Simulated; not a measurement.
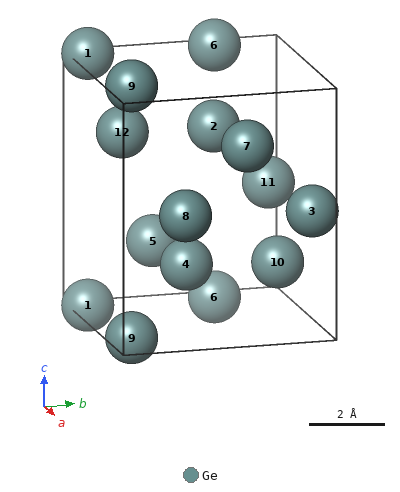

**Figure 1.** The structure as given in the input (spheres-only view of the cell of the calculation, seen slightly off an axis; atoms are numbered from 1 in the order of the input).

Ge: single-point calculation

- system: Ge (P4₃2₁2, 12 atoms in the cell)
- method: DFT, PBEsol, plane waves, PAW, no spin polarisation

The structure derives from an entry of the Crystallography Open Database. Figures and captions count atoms from 1; the log counts them from 0 in places.

## The program's output
```
Engine: dft, aarch64-unknown-linux-gnu
Pseudopotentials: kind: paw
Pseudopotential: Ge, paw, valence charge 14, recommended cutoff 420 eV (normal), Ge.paw
Functional definition: PBEsol
  exchange = pbesol_x
  correlation = pbesol_c
Crystal: 12 atoms, lattice volume = 244.648 Å³
Basis set: ecut = 420 eV, 4751 PW (Γ), exchange–correlation on 80×80×96 points (8 copies of the dense FFT grid, shifted against one another)
Bands: 101, of which v1, the nominal top of the filled ones, is band 84 counted from 1 (83 counted from 0)
Symmetry: 8 space group operations
Space group: P43212 (ITA 96), of the structure as read, at distance tolerance 6.3e-5 Å
k-points: 40 of 216 (time reversal used)
Non-local potential: Ge, projectors of the file, l = 0: 2, l = 1: 2, l = 2: 3, l = 3: 1
PAW form: soft (Blöchl's): semilocal exchange-correlation on the pseudo side does not see the compensation charge
PAW frozen core: Ge, regenerated for the run's functional, and the local potential with it (the file was generated under x = pbe(κ = 0.804, μ = 0.2195149727645171), c = pbe(β = 0.06672455060314922))
PAW one-centre angular grid: Ge, 590 points (default); XC on 64 Gauss nodes
Initial density: superposition of atomic densities (neutral atoms: chi_scale 0, normalization atom), corrected by the library's trained network
Initial wavefunctions: pseudopotential atomic-orbital guess
Functional: x = pbesol(κ = 0.804, μ = 0.12345679012345678), c = pbesol(β = 0.046)
SCF iter   1: F=—  HF=-51040.655800 eV  |F-HF|=—  |Δ(HF+E_count)|=         —  Δρ=1.91e-3  dr2=6.86e-3  ethr=1.77e-3  ⟨swp⟩=4.9  Hψ=12152  notcnv=0  defer=590
preconditioner: auto → Resta (q_TF=auto, 2.563 Å⁻¹)  ε∞=2.9  [insulator: Δε(μ)=0.452 eV  Ē_g=22.300 eV  n_scr=80 (ndim 8)  ℏωp=30.8 eV  f_vac=0.000  ε∞_Penn≈2.9]
SCF iter   2: F=—  HF=-51040.646282 eV  |F-HF|=—  |Δ(HF+E_count)|=   9.52e-3  Δρ=9.89e-4  dr2=1.75e-3  ethr=4.08e-6  ⟨swp⟩=2.0  Hψ=8116  notcnv=0  defer=597
SCF iter   3: F=—  HF=-51040.646230 eV  |F-HF|=—  |Δ(HF+E_count)|=   5.24e-5  Δρ=2.48e-4  dr2=1.06e-4  ethr=1.04e-6  ⟨swp⟩=2.0  Hψ=7039  notcnv=0  defer=411
automatic band count: iteration 3 solves 97 bands in place of 101: the levels show a gap, and the empty bands left out lie too high to hold charge; the band table lists the bands solved (type scf.n_extra_bands for more)
SCF iter   4: F=—  HF=-51040.646272 eV  |F-HF|=—  |Δ(HF+E_count)|=   4.15e-5  Δρ=1.36e-4  dr2=2.25e-5  ethr=6.31e-8  ⟨swp⟩=2.0  Hψ=6957  notcnv=0  defer=283
SCF iter   5: F=—  HF=-51040.646224 eV  |F-HF|=—  |Δ(HF+E_count)|=   4.80e-5  Δρ=1.71e-5  dr2=6.09e-7  ethr=1.34e-8  ⟨swp⟩=2.0  Hψ=6957  notcnv=0  defer=283
SCF iter   6: F=—  HF=-51040.646224 eV  |F-HF|=—  |Δ(HF+E_count)|=   9.38e-8  Δρ=7.69e-6  dr2=1.03e-7  ethr=5.95e-11  ⟨swp⟩=10.0  Hψ=17937  notcnv=0
SCF iter   7: F=-51040.646224 eV  HF=-51040.646224 eV  |F-HF|=1.16e-8  |Δ(HF+E_count)|=   7.40e-8  Δρ=2.54e-6  dr2=9.21e-9  ethr=5.95e-11  ⟨swp⟩=4.0  Hψ=11647  notcnv=0
SCF 1 converged in 7 iterations: F = -51040.646224 eV  dr2 = 9.21e-9
  greatest PAW one-centre occupation: 0.998 electrons in one spin orbital (limit 2), on the Ge atom at site 8 (counted from 0), in its partial waves of l = 2
```

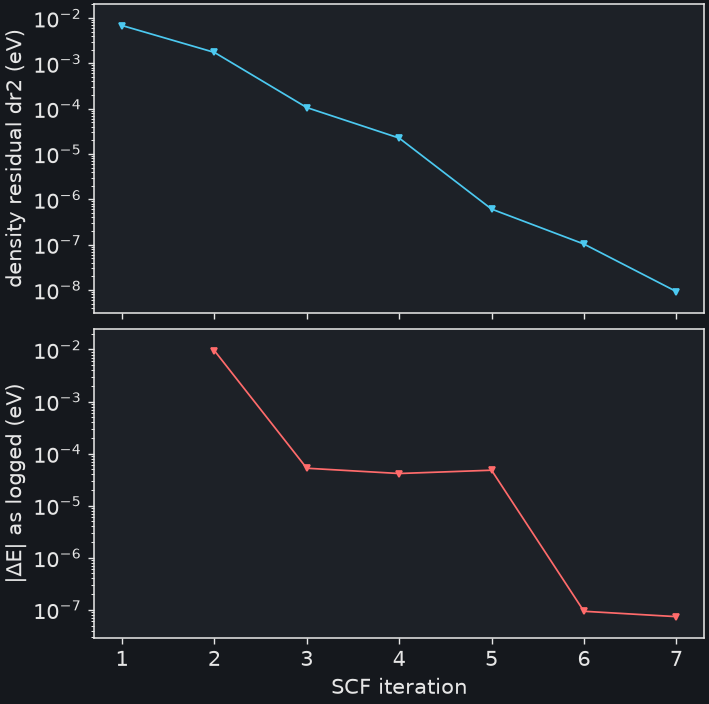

**Figure 2.** Convergence of the self-consistent field: density residual dr2 and size of the energy change against the SCF iteration. The residual falls at every step.

```
SCF converged after 7 iterations
Free energy (F): -51040.646224 eV
Harris-Foulkes:  -51040.646224 eV  (|F-HF|=1.16e-8)
Internal energy: -51040.646224 eV  (E = F + TS)
E sigma→0 (E₀):  -51040.646224 eV
Fermi energy:    9.220417 eV
--- Per-component energies (eV) ---
  E_band       = -1591.463844
  E_kinetic    = 1336.427100
  E_local      = -27714.011295  (includes V_loc(G=0)·N_el)
  E_nonlocal   = 5033.154989
  E_hartree    = 12136.887400
  E_xc         = -900.697288
  E_vxc        = -777.941564  (∫ρ·V_xc dr)
  E_paw        = -23740.461704  (= ΣΔE_a)
  E_vpaw       = -3742.858271  (= ΣTr[D̂ρ^β])
  E_aug_tail   = 0.003757  (compensation charges beyond the density's cutoff)
  E_ewald      = -17202.964419
  E_core_change = 11.015235  (= ΣΔE_core)
  E_smearing   = -0.000000  (= −TS)
  E_closure    = 0.000000  (closes the sum)
  Σ components = -51040.646224   (vs F -51040.646224, Δ=0.00e0)
--- Forces (eV/Å), atoms counted from 1 ---
  atom   1  Ge    -0.00019378    -0.00019378     0.00000000
  atom   2  Ge     0.00019378    -0.00019378     0.00000000
  atom   3  Ge     0.00019378     0.00019378    -0.00000000
  atom   4  Ge    -0.00019378     0.00019378    -0.00000000
  atom   5  Ge     0.00011681    -0.00055199    -0.00038012
  atom   6  Ge     0.00055199     0.00011681    -0.00038012
  atom   7  Ge    -0.00011681     0.00055199    -0.00038012
  atom   8  Ge    -0.00055199    -0.00011681    -0.00038012
  atom   9  Ge     0.00011681     0.00055199     0.00038012
  atom  10  Ge     0.00055199    -0.00011681     0.00038012
  atom  11  Ge    -0.00011681    -0.00055199     0.00038012
  atom  12  Ge    -0.00055199     0.00011681     0.00038012
  max |Σ_I F_I| component: 1.82e-17 eV/Å
--- Stress (GPa, compression-positive) ---
        0.004693       0.000000       0.000000
        0.000000       0.004693       0.000000
        0.000000       0.000000      -0.005909
  P = ⅓ Tr σ = 0.0012 GPa (0.012 kbar)
--- Band table (eV; the first three rows and the last of 40) ---
  k-point 0: bands = ["-15.1275", "-15.0998", "-15.0998", "-15.0815", "-15.0815", "-15.0811", "-15.0763", "-15.0607", "-15.0600", "-15.0600", "-15.0560", "-15.0527", "-15.0513", "-15.0254", "-15.0136", "-15.0114", "-15.0114", "-14.9882", "-14.9847", "-14.9847", "-14.9785", "-14.9785", "-14.9750", "-14.9745", "-14.9525", "-14.9475", "-14.9474", "-14.9474", "-14.9398", "-14.9227", "-14.9227", "-14.9142", "-14.9096", "-14.9001", "-14.9001", "-14.8904", "-14.8868", "-14.8868", "-14.8838", "-14.8819", "-14.8810", "-14.8568", "-14.8568", "-14.8553", "-14.8355", "-14.8355", "-14.8249", "-14.8249", "-14.8177", "-14.8126", "-14.8076", "-14.7948", "-14.7886", "-14.7886", "-14.7853", "-14.7819", "-14.7771", "-14.7454", "-14.7454", "-14.7310", "-3.3472", "-0.8537", "-0.8537", "0.0167", "0.5559", "0.5559", "0.6484", "2.8853", "3.3753", "3.3753", "3.5000", "3.9081", "5.2648", "5.5347", "5.5347", "5.7918", "6.0636", "6.3352", "6.3352", "7.4765", "8.1627", "8.2158", "8.2158", "8.9962", "10.6112", "10.8648", "10.8648", "11.7024", "12.4736", "12.8393", "12.9664", "13.4910", "13.4910", "13.5408", "14.0427", "14.0427", "15.2579"]
  k-point 1: bands = ["-15.1274", "-15.1093", "-15.0906", "-15.0811", "-15.0805", "-15.0803", "-15.0764", "-15.0637", "-15.0621", "-15.0604", "-15.0583", "-15.0577", "-15.0397", "-15.0223", "-15.0122", "-15.0105", "-15.0096", "-14.9915", "-14.9878", "-14.9848", "-14.9765", "-14.9765", "-14.9755", "-14.9746", "-14.9562", "-14.9553", "-14.9459", "-14.9446", "-14.9358", "-14.9283", "-14.9182", "-14.9182", "-14.9113", "-14.9014", "-14.8948", "-14.8942", "-14.8886", "-14.8870", "-14.8824", "-14.8822", "-14.8752", "-14.8598", "-14.8552", "-14.8531", "-14.8408", "-14.8286", "-14.8267", "-14.8214", "-14.8195", "-14.8142", "-14.8101", "-14.7962", "-14.7897", "-14.7894", "-14.7860", "-14.7771", "-14.7752", "-14.7497", "-14.7417", "-14.7317", "-3.2709", "-1.5375", "-0.2063", "0.0341", "0.3341", "0.6810", "0.9356", "2.5455", "3.0126", "3.6051", "3.6891", "3.8508", "4.9120", "5.0724", "6.0564", "6.0959", "6.4351", "6.4556", "6.7023", "7.2808", "7.8835", "8.1321", "8.3225", "8.5718", "10.9932", "11.0461", "11.2204", "11.9462", "12.0532", "12.1296", "12.3358", "12.5328", "13.3973", "13.4370", "14.8115", "15.0080", "15.0198"]
  k-point 2: bands = ["-15.1264", "-15.1175", "-15.0832", "-15.0789", "-15.0789", "-15.0786", "-15.0768", "-15.0687", "-15.0658", "-15.0623", "-15.0613", "-15.0586", "-15.0250", "-15.0168", "-15.0099", "-15.0089", "-15.0042", "-14.9973", "-14.9950", "-14.9877", "-14.9811", "-14.9739", "-14.9730", "-14.9700", "-14.9622", "-14.9569", "-14.9509", "-14.9408", "-14.9340", "-14.9305", "-14.9266", "-14.9147", "-14.9116", "-14.9057", "-14.8972", "-14.8940", "-14.8882", "-14.8839", "-14.8837", "-14.8801", "-14.8679", "-14.8616", "-14.8549", "-14.8531", "-14.8375", "-14.8267", "-14.8244", "-14.8240", "-14.8186", "-14.8154", "-14.8153", "-14.8022", "-14.7895", "-14.7893", "-14.7825", "-14.7775", "-14.7673", "-14.7546", "-14.7385", "-14.7335", "-3.0433", "-2.1596", "0.0790", "0.2133", "0.3105", "0.7360", "1.3913", "2.0322", "2.8445", "3.5007", "3.7463", "3.7818", "4.6521", "4.8580", "6.1507", "6.4932", "6.9721", "7.0479", "7.0949", "7.2504", "7.6655", "8.0612", "8.2218", "8.3639", "10.5265", "10.7832", "11.2136", "11.2667", "11.7931", "11.9341", "12.2680", "12.7710", "13.3308", "14.2892", "14.3132", "14.7253", "14.9250"]
  k-point 39: bands = ["-15.1063", "-15.1063", "-15.1063", "-15.1063", "-15.0728", "-15.0728", "-15.0728", "-15.0728", "-15.0407", "-15.0407", "-15.0407", "-15.0407", "-15.0214", "-15.0214", "-15.0214", "-15.0214", "-14.9919", "-14.9919", "-14.9919", "-14.9919", "-14.9745", "-14.9745", "-14.9745", "-14.9745", "-14.9566", "-14.9566", "-14.9566", "-14.9566", "-14.9247", "-14.9247", "-14.9247", "-14.9247", "-14.8977", "-14.8977", "-14.8977", "-14.8977", "-14.8727", "-14.8727", "-14.8727", "-14.8727", "-14.8581", "-14.8581", "-14.8581", "-14.8581", "-14.8402", "-14.8402", "-14.8402", "-14.8402", "-14.8116", "-14.8116", "-14.8116", "-14.8116", "-14.7933", "-14.7933", "-14.7933", "-14.7933", "-14.7615", "-14.7615", "-14.7615", "-14.7615", "-1.1702", "-1.1702", "-1.1702", "-1.1702", "-0.1472", "-0.1472", "-0.1472", "-0.1472", "4.6770", "4.6770", "4.6770", "4.6770", "6.4731", "6.4731", "6.4731", "6.4731", "7.7985", "7.7985", "7.7985", "7.7985", "8.2004", "8.2004", "8.2004", "8.2004", "10.3947", "10.3947", "10.3947", "10.3947", "11.1324", "11.1324", "11.1324", "11.1324", "13.2899", "13.2899", "13.2899", "13.2899", "14.6062"]
```

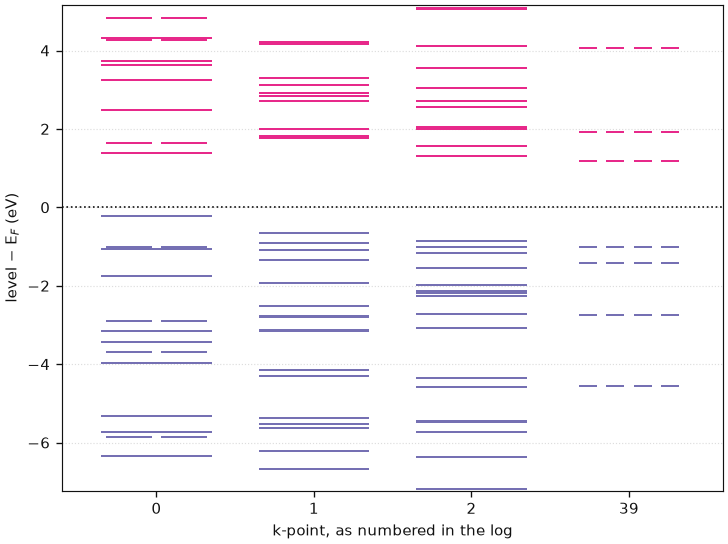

**Figure 3.** Kohn–Sham levels near the Fermi level (dotted) at the few k-points that the log prints; levels within 0.02 eV of each other stand side by side. Among these points the highest filled and lowest empty levels are 1.40 eV apart; the gap on the full mesh, 0.45 eV, has an edge at a point that isn't printed.

The run was set up as follows.

## Input file
```yaml
crystal:
  lattice:
    - [5.9260100552, 0.0, 0.0]
    - [0.0, 5.9260100552, 0.0]
    - [0.0, 0.0, 6.9665369591]
  atoms:
    - { symbol: Ge, position: [0.0889535999, 0.0889535999, 0.0] }
    - { symbol: Ge, position: [0.4110464001, 0.5889535999, 0.75] }
    - { symbol: Ge, position: [0.9110464001, 0.9110464001, 0.5] }
    - { symbol: Ge, position: [0.5889535999, 0.4110464001, 0.25] }
    - { symbol: Ge, position: [0.171953541, 0.3696340778, 0.2571049232] }
    - { symbol: Ge, position: [0.1303659222, 0.671953541, 0.0071049232] }
    - { symbol: Ge, position: [0.828046459, 0.6303659222, 0.7571049232] }
    - { symbol: Ge, position: [0.8696340778, 0.328046459, 0.5071049232] }
    - { symbol: Ge, position: [0.671953541, 0.1303659222, -0.0071049232] }
    - { symbol: Ge, position: [0.6303659222, 0.828046459, 0.2428950768] }
    - { symbol: Ge, position: [0.328046459, 0.8696340778, 0.4928950768] }
    - { symbol: Ge, position: [0.3696340778, 0.171953541, 0.7428950768] }
basis:
  ecutwfc: 420
kpoints:
  mp_grid: { grid: [6, 6, 6] }
hamiltonian:
  xc: pbesol
scf:
  occupations: { method: fixed }
  algorithm: density_mixing
output:
  forces: true
  eigenvalues: true
  stress: true
```

Run as:
```bash
dft run input.yaml --threads 4 --pin off --max-ram 12288MiB --backend cpu --events-out ev --progress --plain --runs-dir out
```

## Summary

```json
{"quantity": "outcome", "value": "converged"}
{"quantity": "space group (tolerance 0.01 Å)", "value": "P4₃2₁2 (96)"}
{"quantity": "electrons treated", "value": "168"}
{"quantity": "free energy", "value": "−51040.6462 eV"}
{"quantity": "Fermi energy", "value": "9.220 eV"}
{"quantity": "gap on the k-point mesh", "value": "0.45 eV"}
{"quantity": "pressure", "value": "0.00 GPa"}
{"quantity": "largest force (length of the vector)", "value": "0.001 eV/Å"}
{"quantity": "hardware", "value": "4 threads of Arm Neoverse V2, 24 GiB of memory available, shared host"}
{"quantity": "wall time", "value": "22 s (CPU time 87 s)"}
{"quantity": "peak memory", "value": "1.2 GiB"}
```

## Remarks

Settings chosen away from the usual ones: scf.algorithm set to density_mixing.
